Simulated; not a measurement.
# SiC (Moissanite 3C, F-43m) under biaxial strain in the (001) plane

Wanted: the shifts of the zone-centre modes of SiC (Moissanite 3C, F-43m) with strain.

Calculated with an electronic-structure code; DFT PBE, scalar-relativistic, plane waves, PAW; PAW set soft_1.

**1. The starting structure**

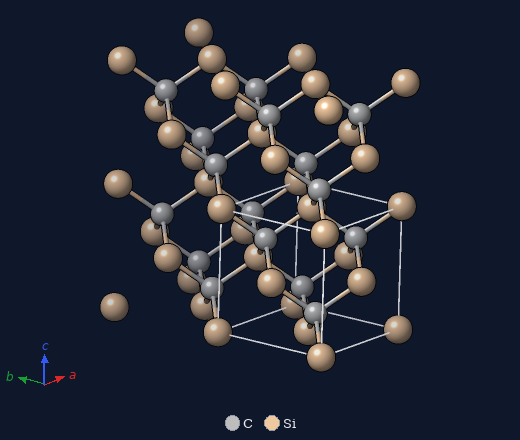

The cell as given, from a free direction (carbon light grey, silicon light orange). 1×2×2 cells are drawn. This picture shows the conventional cell, with its axes. Bonds to atoms that aren't drawn are left out. Some periodic images of atoms are drawn too.

**2. Relaxation**

Harmonic phonons are second derivatives at a point where the forces vanish, and they are wanted at zero stress, so atoms and cell are relaxed first.

input.yaml

```yaml
crystal:
  lattice:
    - [0.0, 2.179, 2.179]
    - [2.179, 0.0, 2.179]
    - [2.179, 2.179, 0.0]
  atoms:
    - { symbol: C, position: [0.75, 0.75, 0.75] }
    - { symbol: Si, position: [0.0, 0.0, 0.0] }
kpoints:
  mp_grid: { grid: [10, 10, 10] }
hamiltonian:
  xc: pbe
  pseudopotentials: { kind: paw, paw: { folder: soft_1 } }
scf:
  occupations: { method: gaussian, width: 0.02 }
output:
  forces: true
  stress: true
  eigenvalues: true
  write_density: true
  write_potential: true
  elf: true
  volumetric_format: npy
relax:
  adjacent_minimum: "off"
  f_tol: 0.005
  max_steps: 80
  cell: { stress_tol: 0.05 }
```

Started as:

```bash
dft run input.yaml --threads 4 --pin off --max-ram 10240MiB --backend cpu --events-out ev --progress --plain --runs-dir out
```

Numbers of over 12 decimals in the logs are rounded to 6 here.

The program printed:

```text
Engine: dft, aarch64-unknown-linux-gnu
Pseudopotentials: kind: paw
Pseudopotential: C, paw, valence charge 4, recommended cutoff 420 eV (normal), soft_1/C.paw
Pseudopotential: Si, paw, valence charge 4, recommended cutoff 420 eV (normal), soft_1/Si.paw
Functional definition: PBE
  parameter kappa = 0.804
  parameter beta = 0.066725
  exchange = pbe_x(kappa = kappa, mu = beta*pi^2/3)
  correlation = pbe_c(beta = beta)
Crystal: 2 atoms, lattice volume = 20.692 Å³
Basis set: ecut = 420 eV, 411 PW (Γ), exchange–correlation on 48×48×48 points (8 copies of the dense FFT grid, shifted against one another)
Bands: 8, of which v1, the nominal top of the filled ones, is band 4 counted from 1 (3 counted from 0)
Symmetry: 24 space group operations
Space group: F-43m (ITA 216), of the structure as read, at distance tolerance 2.7e-5 Å
k-points: 47 of 1000 (time reversal used)
Non-local potential: C, projectors of the file, l = 0: 2, l = 1: 2, l = 2: 1
Non-local potential: Si, projectors of the file, l = 0: 2, l = 1: 2, l = 2: 1
PAW form: soft (Blöchl's): semilocal exchange-correlation on the pseudo side does not see the compensation charge
PAW one-centre angular grid: C, 110 points (default); XC on 64 Gauss nodes
PAW one-centre angular grid: Si, 110 points (default); XC on 64 Gauss nodes
Initial density: superposition of atomic densities (chi_scale 0.1, normalization cell, long waves kept (reshape's long-wave potential 0.00 eV rms))
Initial wavefunctions: pseudopotential atomic-orbital guess
Functional: x = pbe(κ = 0.804, μ = 0.219515), c = pbe(β = 0.066725)
SCF iter   1: F=—  HF=-888.656753 eV  |F-HF|=—  |Δ(HF+E_count)|=         —  Δρ=1.38e-1  dr2=4.84e0  ethr=3.10e-3  ⟨swp⟩=6.0  Hψ=3181  notcnv=0
preconditioner: auto → none  [insulator: Δε(μ)=3.270 eV  Ē_g=14.739 eV  σ=0.020 eV  W_gap=1.00  n_scr=0 (ndim 8)  ℏωp=23.1 eV  f_vac=0.000  D(μ)=0.00/eV (n_scr^D=0)  ε∞_Penn≈3.5]
SCF iter   2: F=—  HF=-887.238715 eV  |F-HF|=—  |Δ(HF+E_count)|=    1.42e0  Δρ=4.97e-2  dr2=3.19e-1  ethr=3.10e-3  ⟨swp⟩=3.1  Hψ=1302  notcnv=0
SCF iter   3: F=—  HF=-887.161680 eV  |F-HF|=—  |Δ(HF+E_count)|=   7.70e-2  Δρ=1.98e-2  dr2=4.20e-2  ethr=3.10e-3  ⟨swp⟩=2.3  Hψ=787  notcnv=0
SCF iter   4: F=—  HF=-887.159562 eV  |F-HF|=—  |Δ(HF+E_count)|=   2.12e-3  Δρ=1.40e-3  dr2=2.74e-4  ethr=5.25e-4  ⟨swp⟩=2.0  Hψ=564  notcnv=0
SCF iter   5: F=—  HF=-887.159681 eV  |F-HF|=—  |Δ(HF+E_count)|=   1.19e-4  Δρ=2.22e-4  dr2=3.36e-6  ethr=3.43e-6  ⟨swp⟩=2.4  Hψ=574  notcnv=0
SCF iter   6: F=—  HF=-887.159693 eV  |F-HF|=—  |Δ(HF+E_count)|=   1.25e-5  Δρ=5.46e-5  dr2=3.03e-7  ethr=1.25e-9  ⟨swp⟩=11.0  Hψ=2931  notcnv=0
SCF iter   7: F=-887.159693 eV  HF=-887.159693 eV  |F-HF|=7.30e-10  |Δ(HF+E_count)|=   8.11e-8  Δρ=6.55e-6  dr2=4.29e-9  ethr=1.25e-9  ⟨swp⟩=7.5  Hψ=1734  notcnv=0
SCF 1 converged in 7 iterations: F = -887.159693 eV  dr2 = 4.29e-9
  greatest PAW one-centre occupation: 0.647 electrons in one spin orbital (limit 2), on the C atom at site 0 (counted from 0), in its partial waves of l = 0
relax step   1: F+E_penalty+E_count = -887.15969326 eV  Δ(F+E_penalty+E_count) = +0.000e0 eV  max|allowed force component| = 3.146e-16 eV/Å  Δτ_max = 0.0000 Å  P = +3.272 GPa  Ω = 20.692 Å³  (7 SCF iters, dr2 threshold 1.00e-7 eV, accepted)
Crystal: 2 atoms, lattice volume = 20.854 Å³
Initial density: handed on by an earlier stage of this run
Initial wavefunctions: those handed on with the density
iter 1 solved again at ethr=1.21e-5 eV; its pass at ethr=3.10e-3 eV (dr2=9.65e-4 eV) is discarded
SCF iter   1: F=—  HF=-887.162253 eV  |F-HF|=—  |Δ(HF+E_count)|=         —  Δρ=1.89e-3  dr2=9.40e-4  ethr=1.21e-5  ⟨swp⟩=1.1  Hψ=3250  notcnv=0
preconditioner: auto → none  [insulator: Δε(μ)=1.343 eV  Ē_g=13.967 eV  σ=0.020 eV  W_gap=1.00  n_scr=0 (ndim 8)  ℏωp=23.0 eV  f_vac=0.000  D(μ)=0.00/eV (n_scr^D=0)  ε∞_Penn≈3.7]
SCF iter   2: F=—  HF=-887.161973 eV  |F-HF|=—  |Δ(HF+E_count)|=   2.80e-4  Δρ=5.00e-4  dr2=4.32e-5  ethr=1.17e-5  ⟨swp⟩=2.4  Hψ=721  notcnv=0
SCF iter   3: F=—  HF=-887.161968 eV  |F-HF|=—  |Δ(HF+E_count)|=   4.35e-6  Δρ=1.53e-4  dr2=4.21e-6  ethr=5.40e-7  ⟨swp⟩=2.6  Hψ=547  notcnv=0
SCF iter   4: F=-887.161968 eV  HF=-887.161968 eV  |F-HF|=2.44e-8  |Δ(HF+E_count)|=   4.93e-7  Δρ=1.81e-5  dr2=4.81e-8  ethr=2.50e-9  ⟨swp⟩=6.2  Hψ=2073  notcnv=0
SCF 2 converged in 4 iterations: F = -887.161968 eV  dr2 = 4.81e-8
  greatest PAW one-centre occupation: 0.646 electrons in one spin orbital (limit 2), on the C atom at site 0 (counted from 0), in its partial waves of l = 0
relax step   2: F+E_penalty+E_count = -887.16196797 eV  Δ(F+E_penalty+E_count) = -2.275e-3 eV  max|allowed force component| = 5.551e-17 eV/Å  Δτ_max = 0.0000 Å  P = +1.525 GPa  Ω = 20.854 Å³  energy of the carried Pulay correction = -1.437e-4 eV  (4 SCF iters, dr2 threshold 2.00e-7 eV, accepted)
Crystal: 2 atoms, lattice volume = 20.997 Å³
iter 1 solved again at ethr=9.33e-6 eV; its pass at ethr=3.10e-3 eV (dr2=7.47e-4 eV) is discarded
SCF iter   1: F=—  HF=-887.162752 eV  |F-HF|=—  |Δ(HF+E_count)|=         —  Δρ=1.65e-3  dr2=7.28e-4  ethr=9.33e-6  ⟨swp⟩=1.0  Hψ=3260  notcnv=0
preconditioner: auto → none  [insulator: Δε(μ)=1.353 eV  Ē_g=13.905 eV  σ=0.020 eV  W_gap=1.00  n_scr=0 (ndim 8)  ℏωp=22.9 eV  f_vac=0.000  D(μ)=0.00/eV (n_scr^D=0)  ε∞_Penn≈3.7]
SCF iter   2: F=—  HF=-887.162538 eV  |F-HF|=—  |Δ(HF+E_count)|=   2.14e-4  Δρ=4.49e-4  dr2=3.50e-5  ethr=9.09e-6  ⟨swp⟩=2.4  Hψ=715  notcnv=0
SCF iter   3: F=—  HF=-887.162535 eV  |F-HF|=—  |Δ(HF+E_count)|=   2.63e-6  Δρ=1.39e-4  dr2=3.51e-6  ethr=4.38e-7  ⟨swp⟩=2.6  Hψ=549  notcnv=0
SCF iter   4: F=-887.162535 eV  HF=-887.162535 eV  |F-HF|=2.34e-8  |Δ(HF+E_count)|=   3.00e-7  Δρ=1.70e-5  dr2=4.26e-8  ethr=2.50e-9  ⟨swp⟩=6.2  Hψ=2084  notcnv=0
SCF 3 converged in 4 iterations: F = -887.162535 eV  dr2 = 4.26e-8
  greatest PAW one-centre occupation: 0.645 electrons in one spin orbital (limit 2), on the C atom at site 0 (counted from 0), in its partial waves of l = 0
relax step   3: F+E_penalty+E_count = -887.16253503 eV  Δ(F+E_penalty+E_count) = -5.671e-4 eV  max|allowed force component| = 1.295e-16 eV/Å  Δτ_max = 0.0000 Å  P = +0.031 GPa  Ω = 20.997 Å³  energy of the carried Pulay correction = -2.702e-4 eV  (4 SCF iters, dr2 threshold 2.00e-7 eV, accepted)
[...]
relax step   4: F+E_penalty+E_count = -887.16283285 eV  Δ(F+E_penalty+E_count) = -2.978e-4 eV  max|allowed force component| = 1.804e-16 eV/Å  Δτ_max = 0.0000 Å  P = +0.055 GPa  Ω = 20.997 Å³  stress off target by 5.52e-2 GPa  SCF on the basis re-selected at this cell (its energy is not comparable with the rows above)  (5 SCF iters)
[...]
relax step   5: F+E_penalty+E_count = -887.16282910 eV  Δ(F+E_penalty+E_count) = +3.753e-6 eV  max|allowed force component| = 1.180e-16 eV/Å  Δτ_max = 0.0000 Å  P = +0.001 GPa  Ω = 21.003 Å³  energy of the carried Pulay correction = -4.688e-6 eV  (3 SCF iters, dr2 threshold 7.63e-9 eV, accepted)
iter 1 solved again at ethr=5.83e-8 eV; its pass at ethr=3.10e-3 eV (dr2=4.66e-6 eV) is discarded
SCF iter   1: F=—  HF=-887.162829 eV  |F-HF|=—  |Δ(HF+E_count)|=         —  Δρ=5.33e-6  dr2=4.74e-9  ethr=5.83e-8  ⟨swp⟩=3.1  Hψ=4416  notcnv=0
SCF iter   2: F=—  HF=-887.162838 eV  |F-HF|=—  |Δ(HF+E_count)|=   8.11e-6  Δρ=2.76e-6  dr2=1.09e-9  ethr=5.93e-11  ⟨swp⟩=2.1  Hψ=559  notcnv=0
SCF iter   3: F=—  HF=-887.162838 eV  |F-HF|=—  |Δ(HF+E_count)|=  1.70e-10  Δρ=1.39e-6  dr2=4.89e-10  ethr=1.36e-11  ⟨swp⟩=2.1  Hψ=532  notcnv=0
SCF iter   4: F=-887.162838 eV  HF=-887.162838 eV  |F-HF|=7.96e-12  |Δ(HF+E_count)|=  1.45e-10  Δρ=2.77e-7  dr2=1.53e-11  ethr=1.00e-12  ⟨swp⟩=4.2  Hψ=1677  notcnv=0
SCF 6 converged in 4 iterations: F = -887.162838 eV  dr2 = 1.53e-11
relax step   6: F+E_penalty+E_count = -887.16283760 eV  Δ(F+E_penalty+E_count) = -8.501e-6 eV  max|allowed force component| = 8.789e-17 eV/Å  Δτ_max = 0.0000 Å  P = +0.001 GPa  Ω = 21.003 Å³  stress off target by 1.14e-3 GPa  SCF on the basis re-selected at this cell (its energy is not comparable with the rows above)  (4 SCF iters)
basis re-selected at this cell: Δ(F+E_penalty+E_count) = -8.501e-6 eV, ΔP = +0.000 GPa vs the last step (what re-selecting the basis moved, of the pressure what is left beyond the Pulay correction that the steps carried, after the strain that the cell walked since its last selection, with what the two solves' SCF thresholds leave and, on support functions, any second-order correction that the steps lacked; it is no m [...]
SCF converged after 4 iterations
Free energy (F): -887.162838 eV
Harris-Foulkes:  -887.162838 eV  (|F-HF|=7.96e-12)
Internal energy: -887.162838 eV  (E = F + TS)
E sigma→0 (E₀):  -887.162838 eV
Fermi energy:    9.981344 eV
--- Per-component energies (eV) ---
  E_band       = 27.497606
  E_kinetic    = 132.563045
  E_local      = -96.369043  (includes V_loc(G=0)·N_el)
  E_nonlocal   = 45.009399
  E_hartree    = 31.978308
  E_xc         = -105.399903
  E_vxc        = -108.346402  (∫ρ·V_xc dr)
  E_paw        = -611.572753  (= ΣΔE_a)
  E_vpaw       = -9.316084  (= ΣTr[D̂ρ^β])
  E_aug_tail   = 0.000052  (compensation charges beyond the density's cutoff)
  E_ewald      = -283.371943
  E_smearing   = -0.000000  (= −TS)
  E_closure    = 0.000000  (closes the sum)
  Σ components = -887.162838   (vs F -887.162838, Δ=0.00e0)
--- Forces (eV/Å), atoms counted from 1 ---
  atom   1  C     -0.00000000    -0.00000000    -0.00000000
  atom   2  Si    -0.00000000     0.00000000     0.00000000
  max |Σ_I F_I| component: 1.11e-16 eV/Å
--- Stress (GPa, compression-positive) ---
        0.001139      -0.000000       0.000000
        0.000000       0.001139       0.000000
       -0.000000       0.000000       0.001139
  P = ⅓ Tr σ = 0.0011 GPa (0.011 kbar)
--- Band table (eV; the first three rows and the last of 47) ---
  k-point 0: bands = ["-5.9964", "9.2947", "9.2947", "9.2947", "15.3264", "16.4980", "16.4980", "16.4980"]
  k-point 1: bands = ["-5.8034", "8.2871", "9.1611", "9.1611", "15.6157", "16.7384", "16.7384", "16.7471"]
  k-point 2: bands = ["-5.2332", "6.1807", "8.8547", "8.8547", "15.3547", "17.1000", "17.1000", "17.9233"]
  k-point 46: bands = ["-0.8480", "2.1822", "4.5583", "4.7739", "13.9591", "17.2504", "19.1903", "20.3615"]
--- Relaxed structure (4 steps of the walk, 4 accepted, 2 SCFs on fresh bases) ---
  F+E_penalty+E_count = -887.16283760 eV   max|allowed force component| = 8.789e-17 eV/Å   (the final SCF, on the basis selected at the relaxed cell)
  cell:  # Å, volume = 21.0028 Å³
    - [0, 2.189856, 2.189856]
    - [2.189856, 0, 2.189856]
    - [2.189856, 2.189856, 0]
  atoms:
    - { symbol: C, position: [0.75, 0.75, 0.75] }
    - { symbol: Si, position: [0, 0, 0] }
```

Elapsed: 2.5 s, on 4 threads of Arm Neoverse V1, shared host; peak memory 0.28 GiB.

Relaxation path:

| step | energy less that of the first step (eV) | largest force component (eV/Å) | pressure (GPa) | volume (Å³) |
| --- | --- | --- | --- | --- |
| 1 | 0.0000 | 0.0000 | 3.27 | 20.69 |
| 2 | -0.0023 | 0.0000 | 1.53 | 20.85 |
| 3 | -0.0028 | 0.0000 | 0.03 | 21.00 |
| 4* | -0.0031 | 0.0000 | 0.06 | 21.00 |
| 5 | -0.0031 | 0.0000 | 0.00 | 21.00 |
| 6* | -0.0031 | 0.0000 | 0.00 | 21.00 |

Relaxation steps marked * repeat the geometry before them on a plane-wave basis chosen anew for their cell, so energy and pressure can jump there.

The run keeps the 24 symmetry operations that it works with, so distortions that break them were not tested.

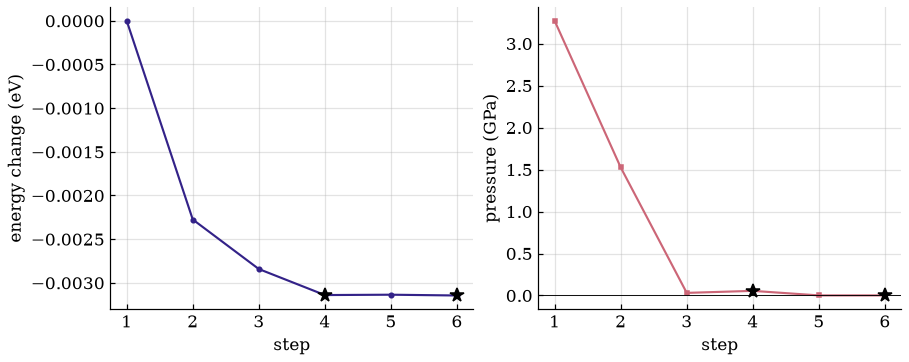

Energy and pressure along the relaxation. Stars mark steps on a basis chosen anew.

| conventional cell, symmetrised | before | after | change |
| --- | --- | --- | --- |
| a (Å) | 4.358 | 4.380 | +0.5 % |
| b (Å) | 4.358 | 4.380 | +0.5 % |
| c (Å) | 4.358 | 4.380 | +0.5 % |
| volume (Å³/atom) | 10.35 | 10.50 | +1.5 % |

The relaxed structure:

```xyz
2
Lattice="0.0000 2.1899 2.1899 2.1899 0.0000 2.1899 2.1899 2.1899 0.0000" Properties=species:S:1:pos:R:3 pbc="T T T"
C     3.2848    3.2848    3.2848
Si    0.0000    0.0000    0.0000
```

This step gave:

```yaml
pressure: 0.001139 GPa
gap_on_the_k_mesh: 1.373 eV
volume_per_atom: 10.50 Å³
```

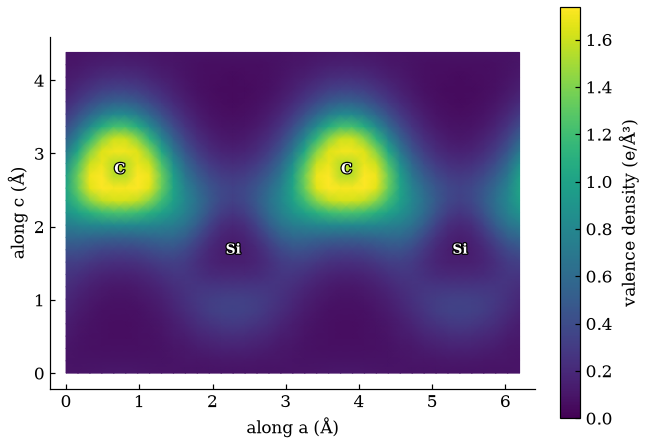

Valence density in the ac plane of a cell with a along [110], b along [-110] and c along [001] of the cube at fractional y = 0.000, with atoms of C and Si within 0.2 Å of it. It is the smooth field of the valence electrons, not physical close to the nuclei. The map starts off the cell's origin, so that atoms lie inside it.

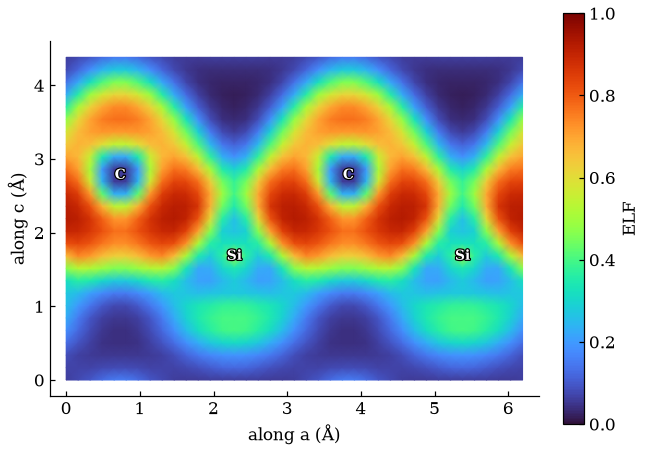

ELF in the ac plane of a cell with a along [110], b along [-110] and c along [001] of the cube at fractional y = 0.000, with atoms of C and Si within 0.2 Å of it. It is the smooth field of the valence electrons, not physical close to the nuclei. The map starts off the cell's origin, so that atoms lie inside it.

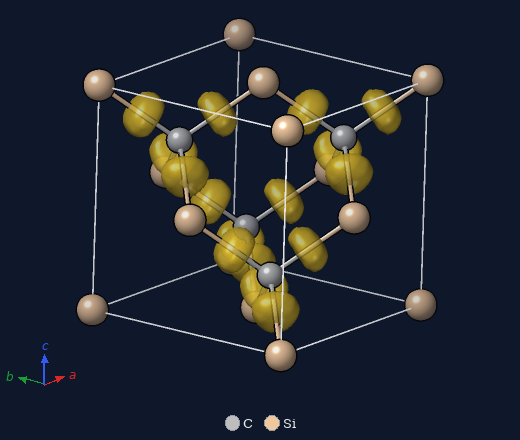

Surface of ELF = 0.84. Bonds to atoms that aren't drawn are left out.

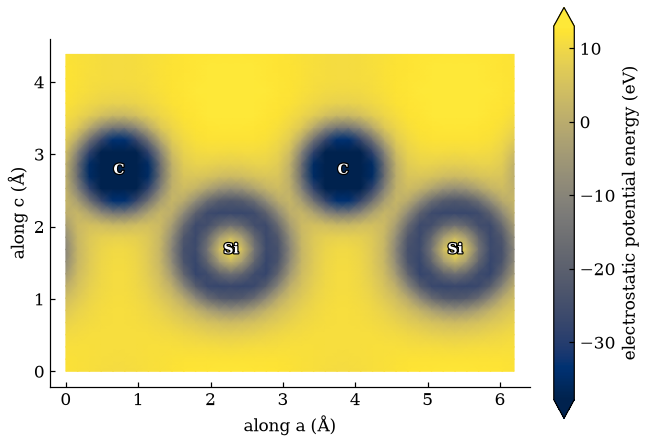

Electrostatic potential energy in the ac plane of a cell with a along [110], b along [-110] and c along [001] of the cube at fractional y = 0.000, with atoms of C and Si within 0.2 Å of it. With pseudopotentials it is smooth inside the atoms' cores, unlike the true potential. The map starts off the cell's origin, so that atoms lie inside it.

In this step the volume went from 10.35 to 10.50 Å³/atom.

(Continued in part 2 of 3.)

[Logs are printed without paths, hosts, clocks, repeated set-up lines and the standing remarks that a program may print on its own settings, such as how far it seeks lower states.]

[Hosts, paths, dates, database ids (printed as entryN), source tags and the programs' standing remarks are cut or masked in the printed files.]
